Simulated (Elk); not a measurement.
# Density of states of Fe by spin

Fe (space group Im3̄m, No. 229), a = 2.886 Å. Computed with PBE in Elk (22 × 22 × 22 k-points). Zero is the Fermi level. The minority spin is drawn downwards.

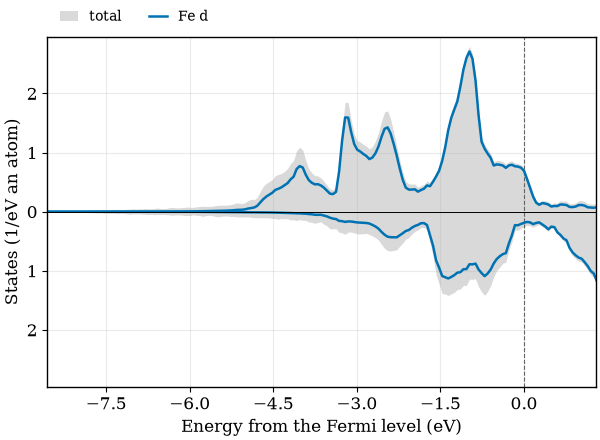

The majority spin holds 2.30 more electrons an atom than the minority spin, so the spin moment is 2.30 μB. At the Fermi level the majority spin has 0.74 and the minority spin 0.26 states per eV and atom, 2.9 times as many in the majority spin. Of the few simple magnetic orders tried, parallel moments have the lowest energy. The curves by orbital count only what lies inside spheres round the atoms.

Cost of the run (Elk, PBE, LAPW, spin-polarised, Fe, 1 atom, k-mesh 22×22×22): 2.7 min of wall time on 4 threads of Arm Neoverse V2, shared host.
